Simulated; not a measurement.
# Ti2Ga: which structure is lowest, part 3 of 4

Which of 2 starting structures gives the lowest energy for Ti2Ga? Each is relaxed alike.

DFT PBE, scalar-relativistic, plane waves, PAW.

## (5) A first look at the start (candidate B)

input.yaml

```yaml
crystal:
  lattice:
    - [1.6767227364, 0.9680563232, 5.0641315913]
    - [-1.6767227364, 0.9680563232, 5.0641315913]
    - [0.0, -1.9361126465, 5.0641315913]
  atoms:
    - { symbol: Ti, position: [0.75, 0.75, 0.75] }
    - { symbol: Ti, position: [0.25, 0.25, 0.25] }
    - { symbol: Ga, position: [0.0, 0.0, 0.0] }
basis:
  ecutwfc: 420
kpoints:
  mp_grid: { grid: [6, 6, 6] }
hamiltonian:
  xc: pbe
scf:
  occupations: { method: gaussian, width: 0.1 }
  lower_state_search: "off"
output:
  forces: true
  stress: true
  eigenvalues: true
```

Command:

```
dft run input.yaml --threads 1 --pin off --max-ram 2560MiB --backend cpu --events-out ev --progress --plain --runs-dir out
```

The log of the run (excerpt; [...] marks lines left out):

```text
Warning: RAYON_NUM_THREADS=1 ignored (pool sized by the plan → 1); use --threads N
[...]
Pseudopotentials: kind: paw
Pseudopotential: Ti, paw, valence charge 12, recommended cutoff 420 eV (normal), Ti.paw
Pseudopotential: Ga, paw, valence charge 13, recommended cutoff 420 eV (normal), Ga.paw
Functional definition: PBE
[...]
Crystal: 3 atoms, lattice volume = 49.319 Å³
[...]
Fermi energy:    12.576148 eV
[...]
--- Forces (eV/Å), atoms counted from 1 ---
  atom   1  Ti    -0.00000000    -0.00000000     4.28113427
  atom   2  Ti     0.00000000     0.00000000    -4.28113427
  atom   3  Ga     0.00000000     0.00000000    -0.00000000
[...]
--- Stress (GPa, compression-positive) ---
       31.508860       0.000000      -0.000000
        0.000000      31.508860       0.000000
       -0.000000       0.000000      23.758680
  P = ⅓ Tr σ = 28.9255 GPa (289.255 kbar)
--- Band table (eV; the first three rows and the last of 32) ---
[... band rows left out ...]
[...]
```

Wall time 1.9 s (1 thread of Arm Neoverse V2, shared host); peak memory 0.33 GiB.

From the probe: pressure 28.9 GPa, largest force 4.28 eV/Å, gap on this mesh none (metal). With stress or forces this large, a rough relaxation on a coarse mesh goes ahead of the careful one.

## (6) A loose first relaxation (candidate B)

input.yaml, as its differences from that of step 5:

```diff
@@ -22 +22,6 @@
   eigenvalues: true
+relax:
+  adjacent_minimum: "off"
+  f_tol: 0.04
+  max_steps: 70
+  cell: { stress_tol: 0.4 }
```

Command:

```
dft run input.yaml --threads 1 --pin off --max-ram 2560MiB --backend cpu --events-out ev --progress --plain --runs-dir out
```

The log of the run:

```text
Warning: RAYON_NUM_THREADS=1 ignored (pool sized by the plan → 1); use --threads N
basis.fft_grid_basis auto: the FFT boxes are laid along the combinations [[1, 0, -1], [0, 1, -1], [0, 0, 1]] of the cell's own vectors, 3.353, 3.353 and 5.422 Å long. The dense box has 24×24×40 points. Along the cell's own vectors, as sized, it would have 40×40×40, 2.78 times as many. Of the 12 symmetry operations that the crystal satisfies within crystal.symmetry.tolerance (time reversal apart; of a slab, those that keep its plane) the dense box along the cell's own vectors carries 12, and the one as laid loses 8 of those. basis.fft_grid_basis: typed keeps the cell's own vectors: state it where this run's energies or levels are differenced outside the engine with another run's, or held beside a run that keeps those vectors.
[... 9 set-up lines as earlier in the session ...]
Crystal: 3 atoms, lattice volume = 49.319 Å³
Basis set: ecut = 420 eV, 959 PW (Γ), FFT grids on a1−a3, a2−a3, a3, exchange–correlation on 48×48×80 points (8 copies of the dense FFT grid, shifted against one another)
Bands: 23, of which v1, the nominal top of the filled ones, is band 19 counted from 1 (18 counted from 0)
Symmetry: 12 space group operations
Space group: R-3m (ITA 166), of the structure as read, at distance tolerance 3.7e-5 Å
k-points: 32 of 216
[... 8 set-up lines as earlier in the session ...]
SCF iter   1: F=—  HF=-8780.321338 eV  |F-HF|=—  |Δ(HF+E_count)|=         —  Δρ=6.67e-3  dr2=2.78e-2  ethr=1.77e-3  ⟨swp⟩=4.7  Hψ=2708  notcnv=0
preconditioner: auto → Kerker (q_TF=auto, 2.601 Å⁻¹)  [metal: Δε(μ)=0.010 eV  Ē_g=9.554 eV  σ=0.100 eV  W_gap=0.05  n_scr=16 (ndim 8)  ℏωp=24.2 eV  f_vac=0.000  D(μ)=4.35/eV (n_scr^D=60)]
SCF iter   2: F=—  HF=-8780.317972 eV  |F-HF|=—  |Δ(HF+E_count)|=   3.37e-3  Δρ=3.77e-3  dr2=1.05e-2  ethr=7.52e-5  ⟨swp⟩=1.0  Hψ=992  notcnv=0
SCF iter   3: F=—  HF=-8780.316552 eV  |F-HF|=—  |Δ(HF+E_count)|=   1.42e-3  Δρ=1.13e-3  dr2=7.60e-4  ethr=2.84e-5  ⟨swp⟩=2.0  Hψ=1056  notcnv=0
SCF iter   4: F=—  HF=-8780.316226 eV  |F-HF|=—  |Δ(HF+E_count)|=   3.25e-4  Δρ=4.06e-4  dr2=5.24e-5  ethr=2.06e-6  ⟨swp⟩=2.0  Hψ=1068  notcnv=0
SCF iter   5: F=—  HF=-8780.316218 eV  |F-HF|=—  |Δ(HF+E_count)|=   8.49e-6  Δρ=1.47e-4  dr2=7.89e-6  ethr=1.42e-7  ⟨swp⟩=2.0  Hψ=1045  notcnv=0
SCF iter   6: F=—  HF=-8780.316220 eV  |F-HF|=—  |Δ(HF+E_count)|=   2.12e-6  Δρ=4.59e-5  dr2=8.47e-7  ethr=2.13e-8  ⟨swp⟩=2.9  Hψ=1250  notcnv=0
SCF iter   7: F=—  HF=-8780.316220 eV  |F-HF|=—  |Δ(HF+E_count)|=   2.02e-8  Δρ=1.07e-5  dr2=1.04e-7  ethr=2.29e-9  ⟨swp⟩=3.0  Hψ=1306  notcnv=0
SCF iter   8: F=-8780.316220 eV  HF=-8780.316220 eV  |F-HF|=3.54e-9  |Δ(HF+E_count)|=   5.78e-9  Δρ=3.73e-6  dr2=8.86e-9  ethr=2.70e-10  ⟨swp⟩=4.5  Hψ=2375  notcnv=0
SCF 1 converged in 8 iterations: F = -8780.316220 eV  dr2 = 8.86e-9
relax step   1: F+E_penalty+E_count = -8780.31622002 eV  Δ(F+E_penalty+E_count) = +0.000e0 eV  max|allowed force component| = 4.281e0 eV/Å  Δτ_max = 0.0000 Å  P = +28.925 GPa  Ω = 49.319 Å³  (8 SCF iters, dr2 threshold 1.00e-7 eV, accepted)
Crystal: 3 atoms, lattice volume = 51.116 Å³
Basis set: ecut = 420 eV, 1007 PW (Γ), FFT grids on a1−a3, a2−a3, a3, exchange–correlation on 48×48×80 points (8 copies of the dense FFT grid, shifted against one another)
[... 2 set-up lines as earlier in the session ...]
SCF iter   1: F=—  HF=-8782.111071 eV  |F-HF|=—  |Δ(HF+E_count)|=         —  Δρ=3.26e-2  dr2=1.69e0  ethr=3.10e-3  ⟨swp⟩=7.5  Hψ=3746  notcnv=0
preconditioner: auto → Kerker (q_TF=auto, 2.585 Å⁻¹)  [metal: Δε(μ)=0.014 eV  Ē_g=8.895 eV  σ=0.100 eV  W_gap=0.08  n_scr=16 (ndim 8)  ℏωp=23.8 eV  f_vac=0.000  D(μ)=3.32/eV (n_scr^D=28)]
SCF iter   2: F=—  HF=-8781.883326 eV  |F-HF|=—  |Δ(HF+E_count)|=   2.28e-1  Δρ=1.96e-2  dr2=7.11e-1  ethr=3.10e-3  ⟨swp⟩=1.5  Hψ=1020  notcnv=0  defer=1
SCF iter   3: F=—  HF=-8781.731988 eV  |F-HF|=—  |Δ(HF+E_count)|=   1.51e-1  Δρ=7.10e-3  dr2=2.95e-2  ethr=1.92e-3  ⟨swp⟩=2.3  Hψ=1112  notcnv=0  defer=2
SCF iter   4: F=—  HF=-8781.717959 eV  |F-HF|=—  |Δ(HF+E_count)|=   1.40e-2  Δρ=2.36e-3  dr2=3.40e-3  ethr=7.97e-5  ⟨swp⟩=2.0  Hψ=1413  notcnv=0  defer=2
SCF iter   5: F=—  HF=-8781.716105 eV  |F-HF|=—  |Δ(HF+E_count)|=   1.85e-3  Δρ=1.04e-3  dr2=7.55e-4  ethr=9.19e-6  ⟨swp⟩=2.0  Hψ=1024  notcnv=0  defer=2
SCF iter   6: F=—  HF=-8781.715955 eV  |F-HF|=—  |Δ(HF+E_count)|=   1.50e-4  Δρ=3.15e-4  dr2=5.56e-5  ethr=2.04e-6  ⟨swp⟩=2.3  Hψ=966  notcnv=0  defer=2
SCF iter   7: F=—  HF=-8781.715944 eV  |F-HF|=—  |Δ(HF+E_count)|=   1.08e-5  Δρ=7.73e-5  dr2=3.82e-6  ethr=1.50e-7  ⟨swp⟩=2.2  Hψ=1025  notcnv=0  defer=2
SCF iter   8: F=-8781.715944 eV  HF=-8781.715944 eV  |F-HF|=5.05e-8  |Δ(HF+E_count)|=   1.46e-8  Δρ=2.32e-5  dr2=1.96e-7  ethr=8.11e-10  ⟨swp⟩=3.9  Hψ=3465  notcnv=0
SCF 2 converged in 8 iterations: F = -8781.715944 eV  dr2 = 1.96e-7
relax step   2: F+E_penalty+E_count = -8781.71594402 eV  Δ(F+E_penalty+E_count) = -1.400e0 eV  max|allowed force component| = 1.688e0 eV/Å  Δτ_max = 0.1926 Å  P = +10.289 GPa  Ω = 51.116 Å³  energy of the carried Pulay correction = -3.693e-4 eV  (8 SCF iters, dr2 threshold 3.00e-7 eV, accepted)
Crystal: 3 atoms, lattice volume = 51.549 Å³
Basis set: ecut = 420 eV, 1013 PW (Γ), FFT grids on a1−a3, a2−a3, a3, exchange–correlation on 48×48×80 points (8 copies of the dense FFT grid, shifted against one another)
SCF iter   1: F=—  HF=-8782.393618 eV  |F-HF|=—  |Δ(HF+E_count)|=         —  Δρ=3.02e-2  dr2=1.66e0  ethr=3.10e-3  ⟨swp⟩=6.6  Hψ=3306  notcnv=0
preconditioner: auto → Kerker (q_TF=auto, 2.582 Å⁻¹)  [metal: Δε(μ)=0.029 eV  Ē_g=8.913 eV  σ=0.100 eV  W_gap=0.16  n_scr=16 (ndim 8)  ℏωp=23.7 eV  f_vac=0.000  D(μ)=4.81/eV (n_scr^D=60)]
SCF iter   2: F=—  HF=-8782.196755 eV  |F-HF|=—  |Δ(HF+E_count)|=   1.97e-1  Δρ=1.65e-2  dr2=6.11e-1  ethr=3.10e-3  ⟨swp⟩=2.0  Hψ=1111  notcnv=0
SCF iter   3: F=—  HF=-8782.083553 eV  |F-HF|=—  |Δ(HF+E_count)|=   1.13e-1  Δρ=5.97e-3  dr2=4.11e-2  ethr=1.65e-3  ⟨swp⟩=2.1  Hψ=1038  notcnv=0
SCF iter   4: F=—  HF=-8782.071159 eV  |F-HF|=—  |Δ(HF+E_count)|=   1.24e-2  Δρ=2.30e-3  dr2=3.15e-3  ethr=1.11e-4  ⟨swp⟩=2.0  Hψ=1353  notcnv=0
SCF iter   5: F=—  HF=-8782.068828 eV  |F-HF|=—  |Δ(HF+E_count)|=   2.33e-3  Δρ=1.13e-3  dr2=6.84e-4  ethr=8.53e-6  ⟨swp⟩=2.0  Hψ=1054  notcnv=0
SCF iter   6: F=—  HF=-8782.068711 eV  |F-HF|=—  |Δ(HF+E_count)|=   1.16e-4  Δρ=2.66e-4  dr2=4.21e-5  ethr=1.85e-6  ⟨swp⟩=2.0  Hψ=901  notcnv=0
SCF iter   7: F=—  HF=-8782.068700 eV  |F-HF|=—  |Δ(HF+E_count)|=   1.10e-5  Δρ=5.59e-5  dr2=1.82e-6  ethr=1.14e-7  ⟨swp⟩=2.0  Hψ=1054  notcnv=0
SCF iter   8: F=-8782.068700 eV  HF=-8782.068700 eV  |F-HF|=4.43e-8  |Δ(HF+E_count)|=   3.99e-8  Δρ=2.07e-5  dr2=1.52e-7  ethr=8.11e-10  ⟨swp⟩=5.6  Hψ=3424  notcnv=0
SCF 3 converged in 8 iterations: F = -8782.068700 eV  dr2 = 1.52e-7
relax step   3: F+E_penalty+E_count = -8782.06870025 eV  Δ(F+E_penalty+E_count) = -3.528e-1 eV  max|allowed force component| = 2.571e-1 eV/Å  Δτ_max = 0.1538 Å  P = +4.724 GPa  Ω = 51.549 Å³  energy of the carried Pulay correction = -4.565e-4 eV  (8 SCF iters, dr2 threshold 3.00e-7 eV, accepted)
[... from here on, the SCF cycles and remarks between the steps are left out ...]
relax step   4: F+E_penalty+E_count = -8782.20650931 eV  Δ(F+E_penalty+E_count) = -1.378e-1 eV  max|allowed force component| = 4.038e-2 eV/Å  Δτ_max = 0.0036 Å  P = +0.077 GPa  Ω = 53.452 Å³  energy of the carried Pulay correction = -8.305e-4 eV  (6 SCF iters, dr2 threshold 3.00e-7 eV, accepted)
relax step   5: F+E_penalty+E_count = -8782.34939726 eV  Δ(F+E_penalty+E_count) = -1.429e-1 eV  max|allowed force component| = 1.184e-1 eV/Å  Δτ_max = 0.0295 Å  P = -1.598 GPa  Ω = 53.594 Å³  energy of the carried Pulay correction = -8.577e-4 eV  (7 SCF iters, dr2 threshold 3.00e-7 eV, accepted)
relax step   6: F+E_penalty+E_count = -8782.50189117 eV  Δ(F+E_penalty+E_count) = -1.525e-1 eV  max|allowed force component| = 6.970e-2 eV/Å  Δτ_max = 0.0166 Å  P = -1.907 GPa  Ω = 52.781 Å³  energy of the carried Pulay correction = -7.003e-4 eV  (7 SCF iters, dr2 threshold 3.00e-7 eV, accepted)
relax step   7: F+E_penalty+E_count = -8782.63764847 eV  Δ(F+E_penalty+E_count) = -1.358e-1 eV  max|allowed force component| = 9.135e-2 eV/Å  Δτ_max = 0.0182 Å  P = -0.986 GPa  Ω = 51.153 Å³  energy of the carried Pulay correction = -3.768e-4 eV  (7 SCF iters, dr2 threshold 3.00e-7 eV, accepted)
relax step   8: F+E_penalty+E_count = -8782.68079595 eV  Δ(F+E_penalty+E_count) = -4.315e-2 eV  max|allowed force component| = 2.468e-1 eV/Å  Δτ_max = 0.0347 Å  P = +0.910 GPa  Ω = 49.185 Å³  energy of the carried Pulay correction = +2.816e-5 eV  (7 SCF iters, dr2 threshold 3.00e-7 eV, accepted)
relax step   9: F+E_penalty+E_count = -8782.68839745 eV  Δ(F+E_penalty+E_count) = -7.602e-3 eV  max|allowed force component| = 1.604e-1 eV/Å  Δτ_max = 0.0260 Å  P = +0.500 GPa  Ω = 49.728 Å³  energy of the carried Pulay correction = -8.525e-5 eV  (7 SCF iters, dr2 threshold 3.00e-7 eV, accepted)
relax step  10: F+E_penalty+E_count = -8782.68821638 eV  Δ(F+E_penalty+E_count) = +1.811e-4 eV  max|allowed force component| = 1.905e-3 eV/Å  Δτ_max = 0.0125 Å  P = -1.453 GPa  Ω = 50.142 Å³  energy of the carried Pulay correction = -1.707e-4 eV  (6 SCF iters, dr2 threshold 3.00e-7 eV, rejected (line search))
relax step  11: F+E_penalty+E_count = -8782.69171106 eV  Δ(F+E_penalty+E_count) = -3.314e-3 eV  max|allowed force component| = 4.434e-2 eV/Å  Δτ_max = 0.0130 Å  P = +0.306 GPa  Ω = 49.679 Å³  energy of the carried Pulay correction = -7.510e-5 eV  (8 SCF iters, accepted)
relax step  12: F+E_penalty+E_count = -8782.69191772 eV  Δ(F+E_penalty+E_count) = -2.067e-4 eV  max|allowed force component| = 1.260e-4 eV/Å  Δτ_max = 0.0024 Å  P = +0.020 GPa  Ω = 49.771 Å³  energy of the carried Pulay correction = -9.401e-5 eV  (6 SCF iters, dr2 threshold 3.00e-7 eV, accepted)
relax step  13: F+E_penalty+E_count = -8782.83931483 eV  Δ(F+E_penalty+E_count) = -1.474e-1 eV  max|allowed force component| = 9.477e-4 eV/Å  Δτ_max = 0.0000 Å  P = +3.741 GPa  Ω = 49.771 Å³  stress off target by 1.01e1 GPa  SCF on the basis re-selected at this cell (its energy is not comparable with the rows above)  (8 SCF iters)
relax step  14: F+E_penalty+E_count = -8782.90544333 eV  Δ(F+E_penalty+E_count) = -6.613e-2 eV  max|allowed force component| = 9.460e-4 eV/Å  Δτ_max = 0.0061 Å  P = +1.495 GPa  Ω = 50.573 Å³  energy of the carried Pulay correction = -1.546e-4 eV  (6 SCF iters, dr2 threshold 3.00e-7 eV, accepted)
relax step  15: F+E_penalty+E_count = -8782.91783362 eV  Δ(F+E_penalty+E_count) = -1.239e-2 eV  max|allowed force component| = 1.673e-1 eV/Å  Δτ_max = 0.0155 Å  P = -0.889 GPa  Ω = 51.634 Å³  energy of the carried Pulay correction = -4.301e-4 eV  (6 SCF iters, dr2 threshold 3.00e-7 eV, accepted)
relax step  16: F+E_penalty+E_count = -8782.92275951 eV  Δ(F+E_penalty+E_count) = -4.926e-3 eV  max|allowed force component| = 3.824e-3 eV/Å  Δτ_max = 0.0119 Å  P = +0.124 GPa  Ω = 51.069 Å³  energy of the carried Pulay correction = -2.666e-4 eV  (6 SCF iters, dr2 threshold 3.00e-7 eV, accepted)
Basis set: ecut = 420 eV, 989 PW (Γ), FFT grids on a1−a3, a2−a3, a3, exchange–correlation on 40×40×96 points (8 copies of the dense FFT grid, shifted against one another)
iter 1 solved again at ethr=1.29e-8 eV; its pass at ethr=3.10e-3 eV (dr2=4.76e-6 eV) is discarded
SCF iter   1: F=—  HF=-8782.922692 eV  |F-HF|=—  |Δ(HF+E_count)|=         —  Δρ=5.76e-4  dr2=3.79e-6  ethr=1.29e-8  ⟨swp⟩=2.9  Hψ=4617  notcnv=0
preconditioner: auto → Kerker (q_TF=auto, 2.586 Å⁻¹)  [metal: Δε(μ)=0.033 eV  Ē_g=9.387 eV  σ=0.100 eV  W_gap=0.18  n_scr=16 (ndim 8)  ℏωp=23.8 eV  f_vac=0.000  D(μ)=4.73/eV (n_scr^D=50)]
SCF iter   2: F=—  HF=-8782.922980 eV  |F-HF|=—  |Δ(HF+E_count)|=   2.88e-4  Δρ=2.93e-4  dr2=1.04e-6  ethr=1.02e-8  ⟨swp⟩=1.0  Hψ=736  notcnv=0
SCF iter   3: F=—  HF=-8782.923093 eV  |F-HF|=—  |Δ(HF+E_count)|=   1.13e-4  Δρ=5.53e-6  dr2=9.12e-9  ethr=2.81e-9  ⟨swp⟩=1.0  Hψ=736  notcnv=0
SCF iter   4: F=—  HF=-8782.923093 eV  |F-HF|=—  |Δ(HF+E_count)|=   6.74e-9  Δρ=2.55e-6  dr2=4.09e-9  ethr=2.47e-11  ⟨swp⟩=2.0  Hψ=1066  notcnv=0
iter 5 did not close the SCF: its close was put off for the readings that it lacked (scf_convergence_deferred on its scf_iter line)
SCF iter   5: F=-8782.923093 eV  HF=-8782.923093 eV  |F-HF|=3.24e-10  |Δ(HF+E_count)|=  9.24e-10  Δρ=1.15e-6  dr2=9.98e-10  ethr=1.11e-11  ⟨swp⟩=2.0  Hψ=903  notcnv=0
SCF iter   6: F=-8782.923093 eV  HF=-8782.923093 eV  |F-HF|=1.27e-11  |Δ(HF+E_count)|=  5.46e-12  Δρ=2.02e-7  dr2=3.11e-11  ethr=2.70e-12  ⟨swp⟩=2.0  Hψ=2224  notcnv=0
SCF 17 converged in 6 iterations: F = -8782.923093 eV  dr2 = 3.11e-11
relax step  17: F+E_penalty+E_count = -8782.92309251 eV  Δ(F+E_penalty+E_count) = -3.330e-4 eV  max|allowed force component| = 3.636e-3 eV/Å  Δτ_max = 0.0000 Å  P = +0.124 GPa  Ω = 51.069 Å³  stress off target by 1.56e-1 GPa  SCF on the basis re-selected at this cell (its energy is not comparable with the rows above)  (6 SCF iters)
basis re-selected at this cell: Δ(F+E_penalty+E_count) = -3.330e-4 eV, ΔP = -0.000 GPa vs the last step (what re-selecting the basis moved, of the pressure what is left beyond the Pulay correction that the steps carried, after the strain that the cell walked since its last selection, with what the two solves' SCF thresholds leave and, on support functions, any second-order correction that the steps lacked; it is no measure of the basis error at this ecutwfc). The dense FFT grid was sized anew with the basis: this SCF ran on 20×20×48 points, the steps before it on 20×20×45, so part of this shift can come from that change (see relax.cell in the input reference). This SCF's stress stands 1.56e-1 GPa from its target on what of the cell is left free (relax.cell.stress_tol is 4.00e-1 GPa) and its largest allowed force component is 3.64e-3 eV/Å (relax.f_tol is 4.00e-2 eV/Å): within both
SCF converged after 6 iterations
Free energy (F): -8782.923093 eV
Harris-Foulkes:  -8782.923093 eV  (|F-HF|=1.27e-11)
Internal energy: -8782.899454 eV  (E = F + TS)
E sigma→0 (E₀):  -8782.911273 eV
Entropy (-TS):   -0.023638 eV (-7.879 meV/atom)
Fermi energy:    12.876492 eV
--- Per-component energies (eV) ---
  E_band       = -324.478986
  E_kinetic    = 660.414158
  E_local      = -3320.613879  (includes V_loc(G=0)·N_el)
  E_nonlocal   = 438.429369
  E_hartree    = 1474.173389
  E_xc         = -264.924218
  E_vxc        = -302.974207  (∫ρ·V_xc dr)
  E_paw        = -4081.156474  (= ΣΔE_a)
  E_vpaw       = -748.081434  (= ΣTr[D̂ρ^β])
  E_aug_tail   = 0.000122  (compensation charges beyond the density's cutoff)
  E_ewald      = -3689.221922
  E_smearing   = -0.023638  (= −TS)
  E_closure    = -0.000000  (closes the sum)
  Σ components = -8782.923093   (vs F -8782.923093, Δ=0.00e0)
--- Forces (eV/Å), atoms counted from 1 ---
  atom   1  Ti    -0.00000000     0.00000000    -0.00363577
  atom   2  Ti    -0.00000000    -0.00000000     0.00363577
  atom   3  Ga     0.00000000    -0.00000000    -0.00000000
  max |Σ_I F_I| component: 1.73e-18 eV/Å
--- Stress (GPa, compression-positive) ---
        0.156094       0.000000       0.000000
        0.000000       0.156094       0.000000
        0.000000       0.000000       0.058765
  P = ⅓ Tr σ = 0.1237 GPa (1.237 kbar)
--- Band table (eV; the first three rows and the last of 32) ---
  k-point 0: bands = ["-44.1013", "-44.0100", "-20.5933", "-20.1657", "-20.0749", "-20.0749", "-20.0060", "-20.0060", "-1.8591", "-1.8591", "-1.8246", "-1.6553", "-1.6553", "3.1323", "8.4236", "8.6266", "11.6269", "13.4503", "13.4503", "13.4882", "13.6382", "13.6382", "14.8771"]
  k-point 1: bands = ["-44.0785", "-43.9979", "-20.5599", "-20.2483", "-20.1231", "-20.1085", "-20.1049", "-20.0256", "-1.8858", "-1.8030", "-1.7735", "-1.6982", "-1.6637", "3.7694", "8.8891", "9.3797", "11.7987", "12.9228", "13.2174", "13.3702", "13.8657", "13.9746", "14.6641"]
  k-point 2: bands = ["-44.0293", "-43.9767", "-20.5244", "-20.4602", "-20.2802", "-20.1726", "-20.1543", "-20.0672", "-1.9471", "-1.7809", "-1.6950", "-1.6779", "-1.6740", "5.6570", "10.1640", "10.2551", "11.6022", "11.9803", "12.9612", "13.2274", "13.8508", "14.5729", "14.8881"]
  k-point 31: bands = ["-44.1013", "-44.0101", "-20.5907", "-20.1685", "-20.0748", "-20.0748", "-20.0061", "-20.0061", "-1.8591", "-1.8591", "-1.8244", "-1.6553", "-1.6553", "3.2705", "6.9930", "10.2780", "11.7837", "13.4659", "13.4850", "13.4850", "13.6359", "13.6359", "14.8250"]
--- Relaxed structure (15 steps of the walk, 14 accepted, 2 SCFs on fresh bases) ---
  F+E_penalty+E_count = -8782.92309251 eV   max|allowed force component| = 3.636e-3 eV/Å   (the final SCF, on the basis selected at the relaxed cell)
  cell:  # Å, volume = 51.0688 Å³
    - [1.4713717089055496, 0.8494968521922085, 6.8095724435541465]
    - [-1.4713717089055496, 0.8494968521922085, 6.8095724435541465]
    - [7.65529586709627e-33, -1.6989937044516492, 6.809572443545759]
  atoms:
    - { symbol: Ti, position: [0.7787122463519476, 0.7787122463519476, 0.7787122463519477] }
    - { symbol: Ti, position: [0.22128775364805223, 0.22128775364805223, 0.22128775364805228] }
    - { symbol: Ga, position: [-7.612245037818273e-19, -7.612245037818268e-19, -7.612245038132354e-19] }
```

Wall time 42 s (1 thread of Arm Neoverse V2, shared host); peak memory 0.35 GiB.

The steps of the relaxation:

```
step  E - E(step 1) (eV/cell)  largest force component (eV/Å)  pressure (GPa)  volume (Å³)
   1                   0.0000                          4.2811           28.93        49.32
   2                  -1.3997                          1.6877           10.29        51.12
   3                  -1.7525                          0.2571            4.72        51.55
   4                  -1.8903                          0.0404            0.08        53.45
   5                  -2.0332                          0.1184           -1.60        53.59
   6                  -2.1857                          0.0697           -1.91        52.78
   7                  -2.3214                          0.0914           -0.99        51.15
   8                  -2.3646                          0.2468            0.91        49.19
   9                  -2.3722                          0.1604            0.50        49.73
  10                  -2.3720                          0.0019           -1.45        50.14
  11                  -2.3755                          0.0443            0.31        49.68
  12                  -2.3757                          0.0001            0.02        49.77
  13                  -2.5231                          0.0009            3.74        49.77
  14                  -2.5892                          0.0009            1.49        50.57
  15                  -2.6016                          0.1673           -0.89        51.63
  16                  -2.6065                          0.0038            0.12        51.07
  17                  -2.6069                          0.0036            0.12        51.07
```

Step 1 is the start. Steps 13, 17 each repeat the geometry before them on a plane-wave basis chosen anew, so the energy can jump there without any move. Step 10 was tried and not accepted.

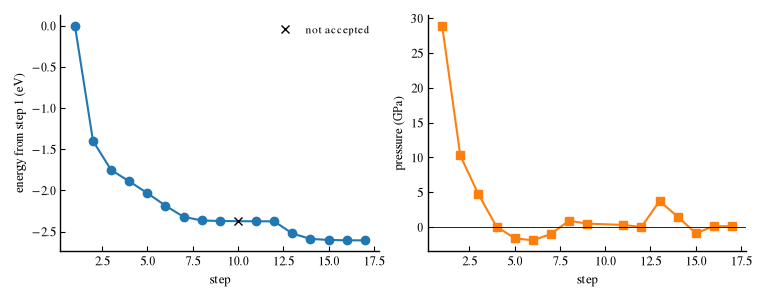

Energy and pressure along the relaxation.

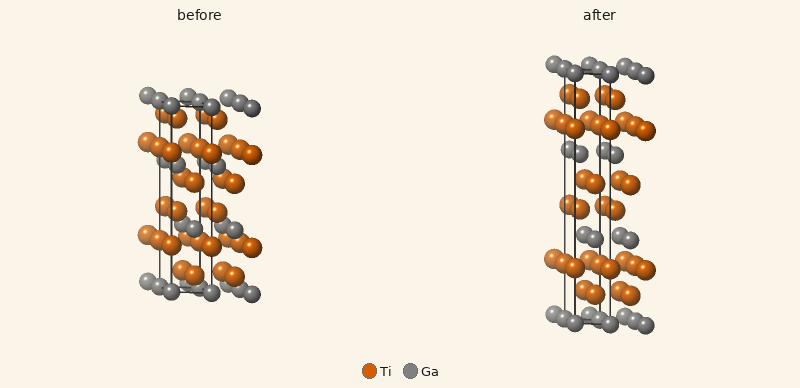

The structure before (left) and after (right) the relaxation, drawn at the same scale.

Lengths and angles in the start's conventional setting:

|  | before | after | change |
| --- | --- | --- | --- |
| a (Å) | 3.353 | 2.943 | -12.2 % |
| b (Å) | 3.353 | 2.943 | -12.2 % |
| c (Å) | 15.192 | 20.429 | +34.5 % |
| volume (Å³/atom) | 16.44 | 17.02 | +3.5 % |
| shortest distance (Å) | 2.313 | 2.805 | +21.2 % |
| space group (0.01 Å) | R-3m | R-3m | same |

Forces and stress were held to the start's 12 operations: a distortion of lower symmetry was not tested.

(Part 3 of 4 ends here.)
